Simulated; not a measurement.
# C₃H₄F₄O: a spread of methods and bases, part 2 of 2

Gaussian basis; the settings change from run to run. Earlier steps stand in the parts before.

### Step 9. wB97X/pcseg-2

Options: charge +1, multiplicity 2, relativity set to scalar, the search for lower states set to off.

Input file in.yaml:

```yaml
crystal:
  periodic: [false, false, false]
  atoms:
    - {symbol: O, position_ang: [0.385336, 0.615353, -1.522227]}
    - {symbol: C, position_ang: [-0.331289, 0.203630, -0.399996]}
    - {symbol: C, position_ang: [-0.253069, -1.307071, -0.238779]}
    - {symbol: F, position_ang: [-1.046963, -1.702620, 0.788788]}
    - {symbol: F, position_ang: [1.013203, -1.694383, 0.048472]}
    - {symbol: C, position_ang: [0.098697, 0.938947, 0.863625]}
    - {symbol: F, position_ang: [-0.351606, 2.213117, 0.823586]}
    - {symbol: F, position_ang: [1.455212, 0.993323, 0.916069]}
    - {symbol: H, position_ang: [1.324040, 0.588960, -1.304732]}
    - {symbol: H, position_ang: [-1.383109, 0.450379, -0.571123]}
    - {symbol: H, position_ang: [-0.569131, -1.822417, -1.150266]}
    - {symbol: H, position_ang: [-0.264320, 0.467582, 1.780681]}
basis:
  gaussian: {orbitals: pcseg-2}
total_charge: 1
magnetization: {spin_polarized: true, initial_magnetization: 1}
hamiltonian: {xc: {name: wB97X}, pseudopotentials: {relativity: scalar}}
scf: {lower_state_search: off}
output: {forces: true}
```

The run is started by

```console
$ dft run in.yaml --threads 4 --pin off --events-out ev --progress --plain --max-ram 11315MiB
```

Output, shortened:

```text
Functional definition: wB97X
  name "wB97X"
  cite "Chai & Head-Gordon, J. Chem. Phys. 128, 084106 (2008) doi:10.1063/1.2834918"
  cite "Becke, J. Chem. Phys. 107, 8554 (1997) doi:10.1063/1.475007"
[...]
  # The coefficients of nought are those of the uniform gas.
[...]
      + exact_x_lr(omega)
[...]
      + integral(e_c_pw_opposite_spin*poly(b97_u_opposite, 1, cos1, cos2, cos3, cos4))
[...]
1462 factors; their error is unknown
339 factors; integrals over basis functions are off by at most 4.5e-6 eV
[...]
mean field -16093.91095693 eV, -591.4403188223 hartree, gradient 3.8e-6 eV, S^2 0.755455; 0 other end points of the search recorded, 0 dependent functions left out
[...]
reference -16093.91092925 eV, -591.4403178052 hartree; 33, 32 occupied and 263, 264 virtual orbitals, 1462 factors
Total energy: -16093.91092925 eV, -591.4403178052 hartree
Relativity: scalar
[...]
Atom 4 at     1.013203    -1.694383     0.048472 Å, force    -0.854377     0.660523    -0.311892 eV/Å
Atom 5 at     0.098697     0.938947     0.863625 Å, force     1.811816     1.914923     2.096988 eV/Å
Atom 6 at    -0.351606     2.213117     0.823586 Å, force     0.030463    -1.166269    -0.453807 eV/Å
Atom 7 at     1.455212     0.993323     0.916069 Å, force    -0.684058    -0.284866    -0.309010 eV/Å
Atom 8 at     1.324040     0.588960    -1.304732 Å, force     0.955301     0.064480    -0.024099 eV/Å
Atom 9 at    -1.383109     0.450379    -0.571123 Å, force     0.023910    -0.162938    -0.224229 eV/Å
Atom 10 at    -0.569131    -1.822417    -1.150266 Å, force    -0.180848     0.327264    -0.188123 eV/Å
Atom 11 at    -0.264320     0.467582     1.780681 Å, force    -0.274024    -0.336335    -0.179092 eV/Å
Dipole moment:    -0.239932    -0.113352    -0.648610 e Å
Checks for a lower state left out: stability, starts, cluster_reference, orbital_swaps, neighbouring_geometries, increment
```

Run time: 17 s. Hardware: 4 threads of Arm Neoverse V2, shared host; peak memory 1.2 GiB.

Largest force 4.208 eV/Å, ⟨S²⟩ 0.755.

### Step 10. BHLYP/ANO-RCC-VTZP

Options: density fitting with cc-pVTZ-jkfit, D3(BJ) dispersion, high accuracy.

in.yaml, as its differences from that of step 9:

```diff
@@ -16,7 +16,4 @@
 basis:
-  gaussian: {orbitals: pcseg-2}
-total_charge: 1
-magnetization: {spin_polarized: true, initial_magnetization: 1}
-hamiltonian: {xc: {name: wB97X}, pseudopotentials: {relativity: scalar}}
-scf: {lower_state_search: off}
-output: {forces: true}
+  gaussian: {orbitals: ANO-RCC-VTZP, fitting: {mean_field: cc-pVTZ-jkfit}}
+hamiltonian: {xc: {name: BHLYP}, dispersion: d3bj}
+accuracy: high
```

The command is unchanged.

Output:

```text
Functional definition: BHLYP
  name "BHLYP"
  cite "Becke, J. Chem. Phys. 98, 1372 (1993) doi:10.1063/1.464304"
  cite "Becke, Phys. Rev. A 38, 3098 (1988) doi:10.1103/PhysRevA.38.3098"
  cite "Lee, Yang & Parr, Phys. Rev. B 37, 785 (1988) doi:10.1103/PhysRevB.37.785"
  parameter a = 0.5
  exchange = (1 - a)*b88_x + a*exact_x
  correlation = lyp_c
752 factors; integrals over basis functions are off by at most 4.1e-1 eV
mean field evaluation 1: about -16099.1667 eV, gradient 5.4e1 eV
mean field evaluation 2: about -16099.0384 eV, gradient 5.6e1 eV
mean field evaluation 4: about -16103.4488 eV, gradient 2.0e0 eV
mean field evaluation 8: about -16103.4572 eV, gradient 3.3e-2 eV
mean field evaluation 16: about -16103.4573 eV, gradient 7.4e-6 eV
mean field -16103.45725212 eV, -591.7911387000 hartree, gradient 5.3e-8 eV, S^2 0.000000; 0 other end points of the search recorded, 0 dependent functions left out
reference -16103.45728715 eV, -591.7911399872 hartree; 33, 33 occupied and 263, 263 virtual orbitals, 752 factors
Total energy: -16103.74479380 eV, -591.8017056618 hartree
Relativity: scalar
```

Wall time 11 s (4 threads of Arm Neoverse V2, shared host).

### Step 11. All runs side by side

```
               level  charge  multiplicity  geometry  functions  energy (eV)     time
   B97M-V/def2-TZVPD       0             1   relaxed        347   -16104.509  1.8 min
       BHLYP/pcseg-2       0             1    shaken        296   -16090.055    2.6 s
      wB97M-V/STO-3G       0             1   relaxed         44   -15864.881     26 s
         PBE/cc-pVTZ       0             1   relaxed        296   -16080.284     24 s
  PBEsol/aug-cc-pVTZ       0             1    shaken        460   -16024.636     13 s
      B97/def2-TZVPD       0             1   relaxed        347   -16092.173     12 s
B2GP-PLYP/cc-pVTZ-DK       0             1   relaxed        296   -16096.505     24 s
       wB97X/pcseg-2       1             2   relaxed        296   -16093.911     17 s
  BHLYP/ANO-RCC-VTZP       0             1   relaxed        296   -16103.745     11 s
```

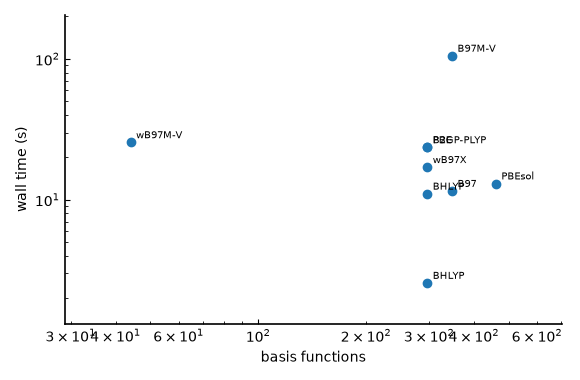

Wall time against the number of basis functions (shared host).

### Step 12. Outcome

The summary covers parts 1 to 2.

```
                                         quantity                       value
                                             runs                           9
                                         quickest        BHLYP/pcseg-2, 2.6 s
                                          slowest  B97M-V/def2-TZVPD, 1.8 min
spread of total energies, same state and geometry                    239.6 eV
                  dipole, same state and geometry              0.53 to 1.30 D
```

In words: Run time spans a factor of 41, from BHLYP/pcseg-2 to B97M-V/def2-TZVPD. The jobs differ in tasks and options as well as level. The totals spread over 240 eV; they can't be compared across methods or bases. At the PBE0-D4/def2-TZVP geometry and in the same state, the sound runs without point charges leave forces up to 4.46 eV/Å (wB97M-V/STO-3G), against 7.4 eV/Å where the atoms were moved. At that geometry and state the dipole changes by 145 % between the lowest and highest value.
